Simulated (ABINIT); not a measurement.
Run report: Ge, single-point calculation

The run: single-point calculation of Ge (I4₁/amd, 2 atoms in the cell). Method and program: Kohn-Sham DFT of a periodic cell, LDA, HGH LDA, no spin polarisation (ABINIT 10.8.3).

The structure derives from a Materials Project entry.

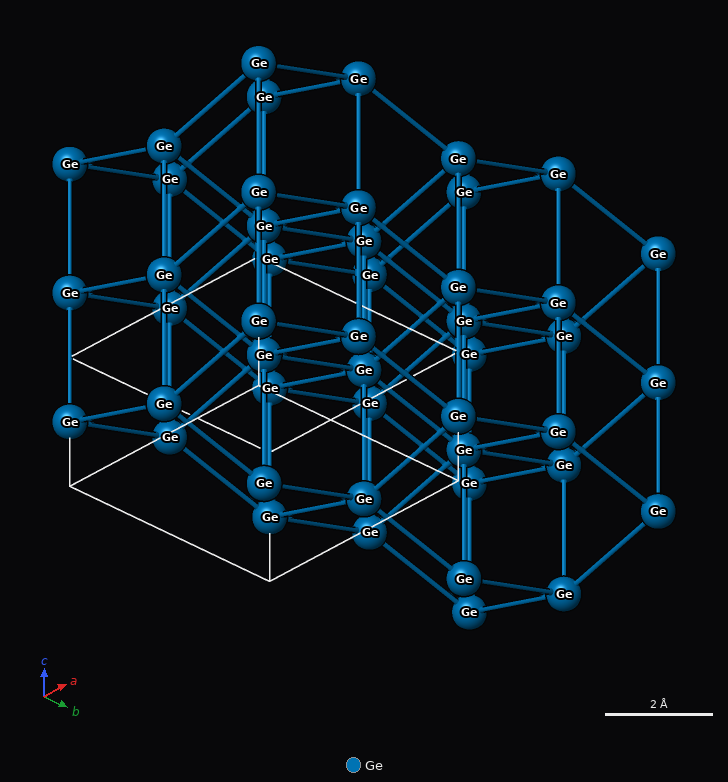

The structure (ball-and-stick view of the cell 2 times as large as that of the calculation, set on its symmetry axes, repeated 1 × 2 × 3, seen at an oblique angle). An atom can appear more than once, as a periodic image. Near neighbours in the periodic cell (some may lie outside the picture): Ge has 6 Ge at 2.67 to 2.79 Å.

The input:
```
# Pseudopotentials
pp_dirpath "./"
pseudos "Ge.hgh"

# Structure
acell 3.8998406021 3.8998406021 3.8998406021 Angstrom
rprim
    -0.6601525502     0.6601525502     0.3583255794
     0.6601525502    -0.6601525502     0.3583255794
     0.6601525502     0.6601525502    -0.3583255794
ntypat 1
znucl 32
natom 2
typat 1 1
xcart
     0.0000000000     0.0000000000     2.6407271787
     4.8650804796     0.0000000000     1.3203635894

# Plane-wave basis
ecut 14.0

# k points
kptopt 1
ngkpt 8 8 8
nshiftk 1
shiftk 0.0 0.0 0.0

# Exchange and correlation
ixc 7

# Bands and occupations
nband 8
occopt 3
tsmear 0.00183747

# SCF cycle
nstep 100
tolvrs 1.0e-10

# Output
iomode 3
prtwf 0
prteig 0
prtebands 0
enunit 2
prtden 1
prtvha 1
prtvclmb 1
prtpot 1
prtelf 1
```

Machine: 1 thread of Arm Neoverse V2, 24 GiB of memory available, shared host.

Launch command:
```bash
abinit run.abi > log 2>&1
```

Log:
```
.Version 10.8.3 of ABINIT
 Symmetries : space group I4_1/a m d (#141); Bravais tI (body-center tetrag.)
================================================================================
 Values of the parameters that define the memory need of the present run
     intxc =       0    ionmov =       0      iscf =       7    lmnmax =       6
     lnmax =       6     mgfft =      27  mpssoang =       3    mqgrid =    3001
     natom =       2  nloc_mem =       1    nspden =       1   nspinor =       1
    nsppol =       1      nsym =      16    n1xccc =       0    ntypat =       1
    occopt =       3   xclevel =       1
       mpw =         637          nfft =       19683          nkpt =          59
================================================================================
================================================================================

--------------------------------------------------------------------------------
------------- Echo of variables that govern the present computation ------------
--------------------------------------------------------------------------------
 -outvars: echo values of preprocessed input variables --------
            acell      7.3696306727E+00  7.3696306727E+00  7.3696306727E+00 Bohr
              amu      7.26100000E+01
             ecut      1.40000000E+01 Hartree
           enunit           2
                       outvar_i_n : Printing only first  50 k-points.
              ixc           7
                       outvar_i_n : Printing only first  50 k-points.
         kptrlatt        8    0    0      0    8    0      0    0    8
          kptrlen      4.22516349E+01
            natom           2
            nband           8
            ngfft          27      27      27
             nkpt          59
            nstep         100
             nsym          16
           ntypat           1
                       prtocc : prtvol=0, do not print more k-points.
           occopt           3
        prtebands           0
           prteig           0
           prtelf           1
           prtpot           1
         prtvclmb           1
           prtvha           1
            prtwf           0
            rprim     -6.6015255020E-01  6.6015255020E-01  3.5832557940E-01
                       6.6015255020E-01 -6.6015255020E-01  3.5832557940E-01
                       6.6015255020E-01  6.6015255020E-01 -3.5832557940E-01
          spgroup         141
           tolvrs      1.00000000E-10
           tsmear      1.83747000E-03 Hartree
            typat      1  1
                       outvars : Printing only first  50 k-points.
           xangst     -7.9151228961E-10  5.5653955196E-17  1.3974126425E+00
                       2.5744897181E+00  2.0611078380E-16  6.9870632086E-01
            xcart     -1.4957414527E-09  1.0517073314E-16  2.6407271792E+00
                       4.8650804811E+00  3.8949293298E-16  1.3203635889E+00
             xred      4.9999999971E-01  4.9999999956E-01 -1.5372215864E-10
                       2.4999999971E-01  7.4999999956E-01  4.9999999985E-01
            znucl       32.00000

================================================================================

 chkinp: Checking input parameters for consistency.

================================================================================
== DATASET  1 ==================================================================

--- !DatasetInfo
iteration_state: {dtset: 1, }
dimensions: {natom: 2, nkpt: 59, mband: 8, nsppol: 1, nspinor: 1, nspden: 1, mpw: 637, }
cutoff_energies: {ecut:  14.0, pawecutdg:  -1.0, }
electrons: {nelect:   8.00000000E+00, charge:   0.00000000E+00, occopt:   3.00000000E+00, tsmear:   1.83747000E-03, }
meta: {optdriver: 0, ionmov: 0, optcell: 0, iscf: 7, paral_kgb: 0, }
...

 Exchange-correlation functional for the present dataset will be:
  LDA: Perdew-Wang 92 LSD fit to Ceperley-Alder data - ixc=7
  J.P.Perdew and Y.Wang, PRB 45, 13244 (1992)

 Real(R)+Recip(G) space primitive vectors, cartesian coordinates (Bohr,Bohr^-1):
 R(1)= -4.8650805  4.8650805  2.6407272  G(1)=  0.0000000  0.1027732  0.1893418
 R(2)=  4.8650805 -4.8650805  2.6407272  G(2)=  0.1027732  0.0000000  0.1893418
 R(3)=  4.8650805  4.8650805 -2.6407272  G(3)=  0.1027732  0.1027732  0.0000000
 Unit cell volume ucvol=  2.5001357E+02 bohr^3
 Angles (23,13,12)=  9.73769836E+01  9.73769836E+01  1.38005201E+02 degrees

 getcut: wavevector=  0.0000  0.0000  0.0000  ngfft=  27  27  27
         ecut(hartree)=     14.000   => boxcut(ratio)=   2.09795

--- Pseudopotential description ------------------------------------------------
- pspini: atom type   1  psp file is ./Ge.hgh
    3    1    2    0      2001   0.00000      pspcod,pspxc,lmax,lloc,mmax,r2well

 pspatm : COMMENT -
  the projectors are not normalized,
  so that the KB energies are not consistent with
  definition in PRB44, 8503 (1991).
  However, this does not influence the results obtained hereafter.

   1.17259317E+02                                ecore*ucvol(ha*bohr**3)
--------------------------------------------------------------------------------

================================================================================

--- !BeginCycle
iteration_state: {dtset: 1, }
solver: {iscf: 7, nstep: 100, nline: 4, wfoptalg: 0, }
tolerances: {tolvrs: 1.00E-10, }
...

     iter   Etot(hartree)      deltaE(h)  residm     vres2
 ETOT  1  -7.9685950333214    -7.969E+00 3.335E-02 6.919E+00
 ETOT  2  -7.9732463794931    -4.651E-03 7.641E-04 9.479E-02
 ETOT  3  -7.9732728585335    -2.648E-05 1.242E-04 2.446E-04
 ETOT  4  -7.9732729102433    -5.171E-08 2.227E-04 2.300E-06
 ETOT  5  -7.9732729106812    -4.379E-10 1.451E-05 2.419E-08
 ETOT  6  -7.9732729106862    -5.040E-12 3.914E-05 1.788E-10
 ETOT  7  -7.9732729106862    -3.642E-14 2.138E-06 2.515E-12

 At SCF step    7       vres2   =  2.51E-12 < tolvrs=  1.00E-10 =>converged.

 Compute ELF
--------------------------------------------------------------------------------

 Compute kinetic energy density

 Compute gradient of the electron density
 Electron Localization Function (ELF) [min:0;max:1]
)     Maximum=    8.4070E-01  at reduced coord.    0.4074    0.5556    0.1481
)     Minimum=    1.7039E-08  at reduced coord.    0.2222    0.7407    0.4815
   Integrated=    1.1702E+02

--------------------------------------------------------------------------------
 End of ELF section

 Cartesian components of stress tensor (hartree/bohr^3)
  sigma(1 1)=  1.89591701E-04  sigma(3 2)=  0.00000000E+00
  sigma(2 2)=  1.89591701E-04  sigma(3 1)=  0.00000000E+00
  sigma(3 3)=  2.06107432E-05  sigma(2 1)=  0.00000000E+00

--- !ResultsGS
iteration_state: {dtset: 1, }
comment   : Summary of ground state results
lattice_vectors:
- [ -4.8650805,   4.8650805,   2.6407272, ]
- [  4.8650805,  -4.8650805,   2.6407272, ]
- [  4.8650805,   4.8650805,  -2.6407272, ]
lattice_lengths: [   7.36963,    7.36963,    7.36963, ]
lattice_angles: [ 97.377,  97.377, 138.005, ] # degrees, (23, 13, 12)
lattice_volume:   2.5001357E+02
convergence: {deltae: -3.642E-14, res2:  2.515E-12, residm:  2.138E-06, diffor: null, }
etotal    :  -7.97327291E+00
entropy   :   0.00000000E+00
fermie    :   2.14185761E-01
cartesian_stress_tensor: # hartree/bohr^3
- [  1.89591701E-04,   0.00000000E+00,   0.00000000E+00, ]
- [  0.00000000E+00,   1.89591701E-04,   0.00000000E+00, ]
- [  0.00000000E+00,   0.00000000E+00,   2.06107432E-05, ]
pressure_GPa:  -3.9208E+00
xred      :
- [  5.0000E-01,   5.0000E-01,  -1.5372E-10, Ge]
- [  2.5000E-01,   7.5000E-01,   5.0000E-01, Ge]
cartesian_forces: # hartree/bohr
- [ -0.00000000E+00,  -0.00000000E+00,  -0.00000000E+00, ]
- [ -0.00000000E+00,  -0.00000000E+00,  -0.00000000E+00, ]
force_length_stats: {min:   0.00000000E+00, max:   0.00000000E+00, mean:   0.00000000E+00, }
...

 Integrated electronic density in atomic spheres:
 ------------------------------------------------
 Atom  Sphere_radius  Integrated_density
    1        2.00000          1.61099531
    2        2.00000          1.61770894
================================================================================

 ----iterations are completed or convergence reached----

 Mean square residual over all n,k,spin=   61.515E-10; max=  21.384E-07
 reduced coordinates (array xred) for    2 atoms
       0.499999999714      0.499999999560     -0.000000000154
       0.249999999714      0.749999999560      0.499999999846
 rms dE/dt=  0.0000E+00; max dE/dt=  0.0000E+00; dE/dt below (all hartree)
    1       0.000000000000      0.000000000000      0.000000000000
    2       0.000000000000      0.000000000000      0.000000000000

 cartesian coordinates (angstrom) at end:
    1     -0.00000000079151     0.00000000000000     1.39741264251616
    2      2.57448971805830     0.00000000000000     0.69870632085859

 cartesian forces (hartree/bohr) at end:
    1     -0.00000000000000    -0.00000000000000    -0.00000000000000
    2     -0.00000000000000    -0.00000000000000    -0.00000000000000
 frms,max,avg= 0.0000000E+00 0.0000000E+00   0.000E+00  0.000E+00  0.000E+00 h/b

 cartesian forces (eV/Angstrom) at end:
    1     -0.00000000000000    -0.00000000000000    -0.00000000000000
    2     -0.00000000000000    -0.00000000000000    -0.00000000000000
 frms,max,avg= 0.0000000E+00 0.0000000E+00   0.000E+00  0.000E+00  0.000E+00 e/A
 length scales=  7.369630672664  7.369630672664  7.369630672664 bohr
              =  3.899840602100  3.899840602100  3.899840602100 angstroms
 Fermi (or HOMO) energy (hartree) =   0.21419   Average Vxc (hartree)=  -0.35627
 Eigenvalues (hartree) for nkpt=  59  k points:
 kpt#   1, nband=  8, wtk=  0.00195, kpt=  0.0000  0.0000  0.0000 (reduced coord)
  -0.27241    0.06248    0.13108    0.13108    0.33930    0.49452    0.49452    0.51268
      occupation numbers for kpt#   1
   2.00000    2.00000    2.00000    2.00000    0.00000    0.00000    0.00000    0.00000
 prteigrs : prtvol=0 or 1, do not print more k-points.

 Fermi (or HOMO) energy (eV) =   5.82829   Average Vxc (eV)=  -9.69472
 Eigenvalues (   eV  ) for nkpt=  59  k points:
 kpt#   1, nband=  8, wtk=  0.00195, kpt=  0.0000  0.0000  0.0000 (reduced coord)
  -7.41275    1.70024    3.56691    3.56691    9.23285   13.45653   13.45653   13.95063
 prteigrs : prtvol=0 or 1, do not print more k-points.

--- !EnergyTerms
iteration_state     : {dtset: 1, }
comment             : Components of total free energy in Hartree
kinetic             :  3.01952029527695E+00
hartree             :  1.36257337665496E-01
xc                  : -2.32816862457604E+00
Ewald energy        : -9.14623954910584E+00
psp_core            :  4.69011807919874E-01
local_psp           : -8.74432925494807E-01
non_local_psp       :  7.51052908040211E-01
internal            : -7.97299875027416E+00
'-kT*entropy'       : -2.74160412073492E-04
total_energy        : -7.97327291068623E+00
total_energy_eV     : -2.16963808817300E+02
band_energy         :  1.32509930453800E-01
...

 Cartesian components of stress tensor (hartree/bohr^3)
  sigma(1 1)=  1.89591701E-04  sigma(3 2)=  0.00000000E+00
  sigma(2 2)=  1.89591701E-04  sigma(3 1)=  0.00000000E+00
  sigma(3 3)=  2.06107432E-05  sigma(2 1)=  0.00000000E+00

-Cartesian components of stress tensor (GPa)         [Pressure= -3.9208E+00 GPa]
- sigma(1 1)=  5.57798042E+00  sigma(3 2)=  0.00000000E+00
- sigma(2 2)=  5.57798042E+00  sigma(3 1)=  0.00000000E+00
- sigma(3 3)=  6.06388999E-01  sigma(2 1)=  0.00000000E+00

== END DATASET(S) ==============================================================
================================================================================

 -outvars: echo values of variables after computation  --------
            acell      7.3696306727E+00  7.3696306727E+00  7.3696306727E+00 Bohr
           etotal     -7.9732729107E+00
            fcart     -0.0000000000E+00 -0.0000000000E+00 -0.0000000000E+00
                      -0.0000000000E+00 -0.0000000000E+00 -0.0000000000E+00
            rprim     -6.6015255020E-01  6.6015255020E-01  3.5832557940E-01
                       6.6015255020E-01 -6.6015255020E-01  3.5832557940E-01
                       6.6015255020E-01  6.6015255020E-01 -3.5832557940E-01
           strten      1.8959170078E-04  1.8959170078E-04  2.0610743163E-05
                       0.0000000000E+00  0.0000000000E+00  0.0000000000E+00
           xangst     -7.9151228961E-10  5.5653955196E-17  1.3974126425E+00
                       2.5744897181E+00  2.0611078380E-16  6.9870632086E-01
             xred      4.9999999971E-01  4.9999999956E-01 -1.5372215864E-10
                       2.4999999971E-01  7.4999999956E-01  4.9999999985E-01
 Calculation completed.
```

Key numbers:

```tsv
quantity	value
outcome	converged
space group (tolerance 0.01 Å)	I4₁/amd (141)
electrons treated	8
free energy	−216.9638 eV
Fermi energy	5.828 eV
gap on the k-point mesh	none (metallic)
pressure	−3.92 GPa
largest force (length of the vector)	under 0.001 eV/Å
wall time	5.9 s
peak memory	0.05 GiB
```
